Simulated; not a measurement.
**Single-point calculation, with input and output: AlN**

System: AlN (P1, 4 atoms in the cell).
Method: DFT r2SCAN, scalar-relativistic, plane waves, PAW, no spin polarisation.

The structure derives from an entry of the Crystallography Open Database. It belongs to a series of runs on one base structure; here: all atoms moved at random (sigma 0.3 A a component), cell strained at random (sigma 0.01). Figures and captions count atoms from 1; the log counts them from 0 in places.

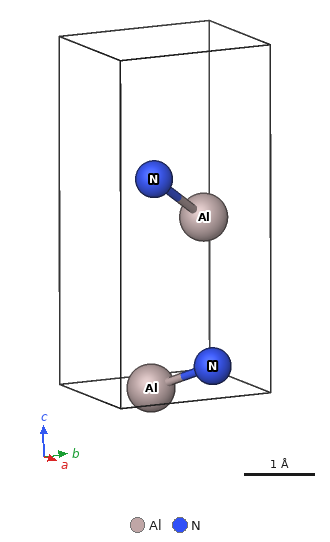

**Figure 1.** The structure (ball-and-stick view of the cell of the calculation, set on other vectors, seen slightly off an axis).

**Input file**
```yaml
crystal:
  lattice:
    - [3.0499774051, -0.0158669177, 0.0053266473]
    - [-1.5387298564, 2.7058141596, -0.0199725733]
    - [0.0085233147, -0.0319817475, 5.0297693556]
  atoms:
    - { symbol: Al, position: [0.3065704632, 0.6558081798, -0.0192326362] }
    - { symbol: Al, position: [0.8205770395, 0.2648850194, 0.5142638958] }
    - { symbol: "N", position: [0.3615139521, 0.656395695, 0.3768004354] }
    - { symbol: "N", position: [0.5113385453, 0.4229111057, 0.898168305] }
basis:
  ecutwfc: 500
kpoints:
  mp_grid: { grid: [12, 12, 6] }
hamiltonian:
  xc: r2scan
scf:
  occupations: { method: gaussian, width: 0.05 }
output:
  forces: true
  stress: true
  eigenvalues: true
  write_density: true
  write_potential: true
  elf: true
  volumetric_format: npy
```

Run as:
```bash
dft run input.yaml --threads 2 --pin off --max-ram 5120MiB --backend cpu --events-out ev --progress --plain --runs-dir out
```

**What the program printed**
```
Engine: dft, x86_64-unknown-linux-gnu
Pseudopotentials: kind: paw
Pseudopotential: Al, paw, valence charge 3, recommended cutoff 500 eV (meta_gga), Al.paw
Pseudopotential: N, paw, valence charge 5, recommended cutoff 500 eV (meta_gga), N.paw
Functional definition: r2SCAN
  parameter k0 = 0.174
  parameter k1 = 0.065
  parameter a1 = 4.9479
  exchange = r2scan_x(k0 = k0, k1 = k1, a1 = a1)
  correlation = r2scan_c
Crystal: 4 atoms, lattice volume = 41.384 Å³
Basis set: ecut = 500 eV, 1069 PW (Γ), exchange–correlation on 96×96×160 points (64 copies of the dense FFT grid, shifted against one another)
Bands: 12, of which v1, the nominal top of the filled ones, is band 8 counted from 1 (7 counted from 0)
Symmetry: 1 space group operations
Space group: P1 (ITA 1), of the structure as read, at distance tolerance 3.5e-5 Å
k-points: 436 of 864 (time reversal used)
Non-local potential: Al, projectors of the file, l = 0: 2, l = 1: 2, l = 2: 1
Non-local potential: N, projectors of the file, l = 0: 2, l = 1: 2, l = 2: 1
PAW form: soft (Blöchl's): semilocal exchange-correlation on the pseudo side does not see the compensation charge
PAW frozen core: Al, regenerated for the run's functional (the file was generated under x = pbe(κ = 0.804, μ = 0.2195149727645171), c = pbe(β = 0.06672455060314922))
PAW frozen core: N, regenerated for the run's functional (the file was generated under x = pbe(κ = 0.804, μ = 0.2195149727645171), c = pbe(β = 0.06672455060314922))
PAW one-centre angular grid: Al, 302 points (default); XC on 160 Gauss nodes
PAW one-centre angular grid: N, 302 points (default); XC on 160 Gauss nodes
Initial density: superposition of atomic densities (neutral atoms: chi_scale 0, normalization atom), corrected by the library's trained network
Initial wavefunctions: pseudopotential atomic-orbital guess
Functional: x = r2scan, c = r2scan; τ floored in thin density (d = 2e-4 eV/Å³)
SCF iter   1: F=—  HF=-1844.099296 eV  |F-HF|=—  |Δ(HF+E_count)|=         —  Δρ=1.65e-2  dr2=1.12e-1  dr2_τ=6.62e-1  ethr=1.77e-3  ⟨swp⟩=6.1  Hψ=38221  notcnv=0
preconditioner: auto → none  [insulator: Δε(μ)=2.815 eV  Ē_g=13.131 eV  σ=0.050 eV  W_gap=1.00  n_scr=2 (ndim 8)  ℏωp=23.1 eV  f_vac=0.000  D(μ)=0.00/eV (n_scr^D=0)  ε∞_Penn≈4.1]
SCF iter   2: F=—  HF=-1844.212349 eV  |F-HF|=—  |Δ(HF+E_count)|=   1.13e-1  Δρ=8.65e-3  dr2=1.51e-2  dr2_τ=3.58e-3  ethr=7.00e-4  ⟨swp⟩=2.3  Hψ=14085  notcnv=0
SCF iter   3: F=—  HF=-1844.214624 eV  |F-HF|=—  |Δ(HF+E_count)|=   2.28e-3  Δρ=4.02e-3  dr2=3.48e-3  dr2_τ=4.68e-4  ethr=9.45e-5  ⟨swp⟩=2.1  Hψ=9251  notcnv=0
SCF iter   4: F=—  HF=-1844.215784 eV  |F-HF|=—  |Δ(HF+E_count)|=   1.16e-3  Δρ=1.58e-3  dr2=5.88e-4  dr2_τ=5.60e-5  ethr=2.18e-5  ⟨swp⟩=2.1  Hψ=7821  notcnv=0
SCF iter   5: F=—  HF=-1844.215930 eV  |F-HF|=—  |Δ(HF+E_count)|=   1.46e-4  Δρ=3.72e-4  dr2=3.16e-5  dr2_τ=3.98e-6  ethr=3.68e-6  ⟨swp⟩=2.7  Hψ=9087  notcnv=0
SCF iter   6: F=—  HF=-1844.215938 eV  |F-HF|=—  |Δ(HF+E_count)|=   8.11e-6  Δρ=1.24e-4  dr2=5.60e-6  dr2_τ=2.43e-7  ethr=1.97e-7  ⟨swp⟩=2.1  Hψ=8329  notcnv=0
SCF iter   7: F=—  HF=-1844.215938 eV  |F-HF|=—  |Δ(HF+E_count)|=   5.57e-7  Δρ=5.16e-5  dr2=1.17e-6  dr2_τ=7.92e-8  ethr=3.50e-8  ⟨swp⟩=2.0  Hψ=8369  notcnv=0
SCF iter   8: F=—  HF=-1844.215938 eV  |F-HF|=—  |Δ(HF+E_count)|=   2.73e-8  Δρ=2.39e-5  dr2=2.64e-7  dr2_τ=1.10e-8  ethr=7.30e-9  ⟨swp⟩=2.3  Hψ=8187  notcnv=0
SCF iter   9: F=-1844.215938 eV  HF=-1844.215938 eV  |F-HF|=1.65e-8  |Δ(HF+E_count)|=   1.72e-8  Δρ=9.06e-6  dr2=3.88e-8  dr2_τ=1.30e-9  ethr=6.25e-10  ⟨swp⟩=9.2  Hψ=38488  notcnv=0
SCF 1 converged in 9 iterations: F = -1844.215938 eV  dr2 = 3.88e-8
  greatest PAW one-centre occupation: 0.823 electrons in one spin orbital (limit 2), on the N atom at site 3 (counted from 0), in its partial waves of l = 0
SCF converged after 9 iterations
Free energy (F): -1844.215938 eV
Harris-Foulkes:  -1844.215938 eV  (|F-HF|=1.65e-8)
Internal energy: -1844.215938 eV  (E = F + TS)
E sigma→0 (E₀):  -1844.215938 eV
Fermi energy:    9.481824 eV
--- Per-component energies (eV) ---
  E_band       = 25.308054
  E_kinetic    = 332.231927
  E_local      = -484.538099  (includes V_loc(G=0)·N_el)
  E_nonlocal   = 119.188577
  E_hartree    = 168.300383
  E_xc         = -198.795216
  E_vxc        = -239.890683  (∫ρ·V_xc dr)
  E_paw        = -1209.176661  (= ΣΔE_a)
  E_vpaw       = -51.360641  (= ΣTr[D̂ρ^β])
  E_aug_tail   = 0.000038  (compensation charges beyond the density's cutoff)
  E_vtau       = 13.080418  (kinetic-family band-sum trace: ∫τ·v_τ [+ j·A + Jᵃ·Aᵃ] dr)
  E_ewald      = -571.247542
  E_core_change = -0.179345  (= ΣΔE_core)
  E_smearing   = -0.000000  (= −TS)
  E_closure    = -0.000000  (closes the sum)
  Σ components = -1844.215938   (vs F -1844.215938, Δ=0.00e0)
--- Forces (eV/Å), atoms counted from 1 ---
  atom   1  Al   -42.69654727    27.72234765    20.06586925
  atom   2  Al    -5.14977193    -2.31409266     0.97177063
  atom   3  N      2.99069169     3.10036724    -1.58538957
  atom   4  N     44.85576458   -28.50864942   -19.45246020
  max |Σ_I F_I| component: 2.10e-4 eV/Å
--- Stress (GPa, compression-positive) ---
      149.525773     -84.720832     -76.844357
      -84.721186      68.563188      36.948979
      -76.844343      36.948909      31.157061
  P = ⅓ Tr σ = 83.0820 GPa (830.820 kbar)
--- Band table (eV; the first three rows and the last of 436) ---
  k-point 0: bands = ["-9.0162", "-6.8274", "0.8091", "5.5367", "5.8860", "6.2193", "7.1825", "8.0696", "10.8511", "14.0928", "16.2420", "18.3917"]
  k-point 1: bands = ["-8.9172", "-7.0197", "1.1788", "5.4933", "5.9051", "6.1955", "6.5968", "8.0993", "11.2861", "13.8766", "16.5010", "18.2710"]
  k-point 2: bands = ["-8.6447", "-7.4648", "2.1494", "4.9008", "5.8985", "5.9614", "6.1330", "8.1114", "12.0741", "13.4380", "16.9782", "18.0953"]
  k-point 435: bands = ["-6.8343", "-6.4035", "0.8195", "2.0986", "5.1328", "5.2352", "5.7676", "6.3315", "11.9876", "12.4102", "15.0693", "16.8689"]
```

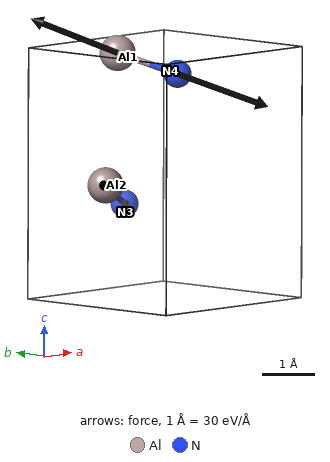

**Figure 2.** Forces on the atoms as black arrows (ball-and-stick view of the cell of the calculation, seen at an oblique angle; atoms are numbered from 1 in the order of the input). The largest act on N4 (56.60 eV/Å); Al1 (54.72 eV/Å). The geometry is not a stationary point of this energy.

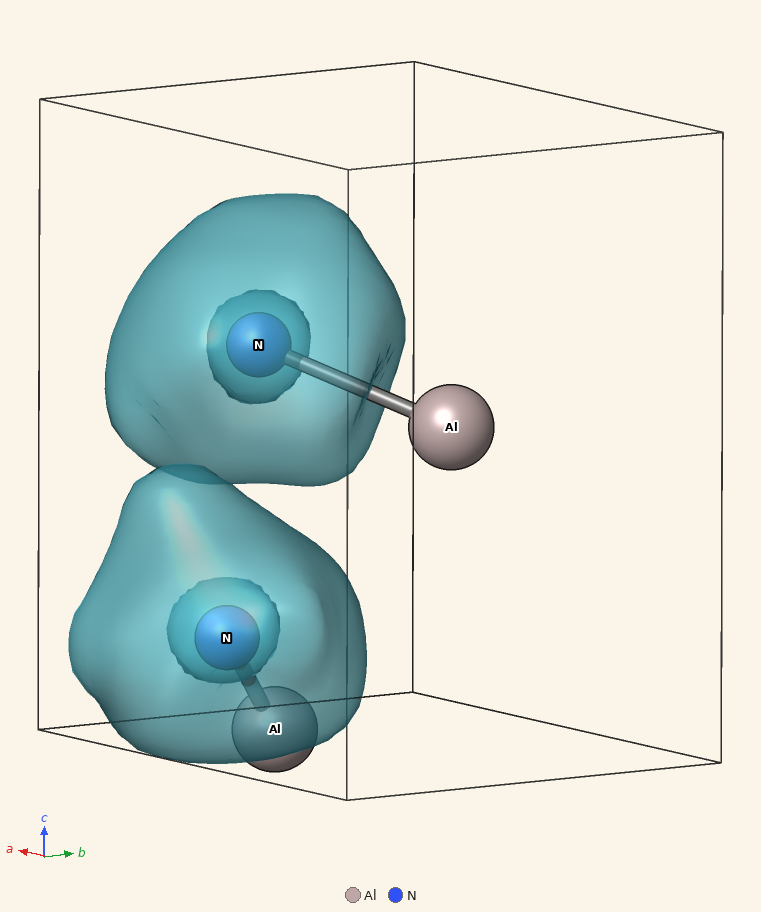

**Figure 3.** Isosurface of the ELF at 0.65 (cyan), seen at an oblique angle. Core shells and regions of very low density are left out. Sticks mark near contacts. The outline is the cell set on symmetry axes. Values along the shortest contacts: Al–N (1.24 Å): the ELF is about 0.70 at the midpoint. Core electrons are frozen (PAW), so the fields are smoothed inside the atomic spheres.

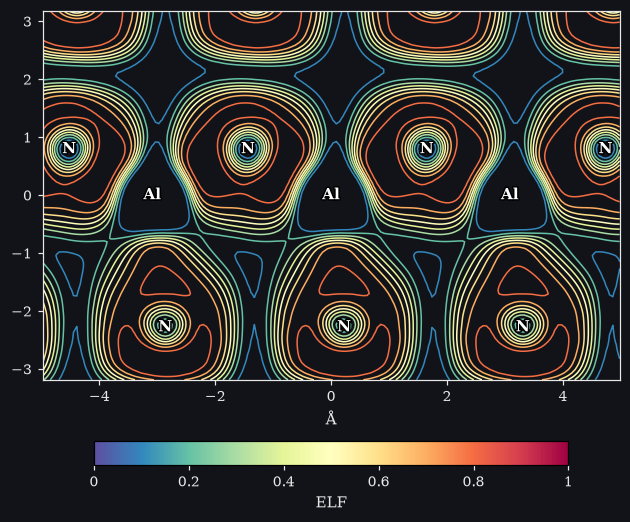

**Figure 4.** ELF on the (101̄) plane of the conventional cell. Atoms in the plane: Al and N.

**Summary**

- outcome: converged
- space group (tolerance 0.01 Å): P1 (1)
- electrons treated: 16
- free energy: −1844.2159 eV
- Fermi energy: 9.482 eV
- gap on the k-point mesh: 2.74 eV
- pressure: 83.08 GPa
- largest force (length of the vector): 56.597 eV/Å
- hardware: 2 threads of Intel Xeon @ 2.50GHz (Skylake/Cascade Lake), 192 GiB of memory available, shared host
- wall time: 48 s (CPU time 92 s)
- peak memory: 0.73 GiB
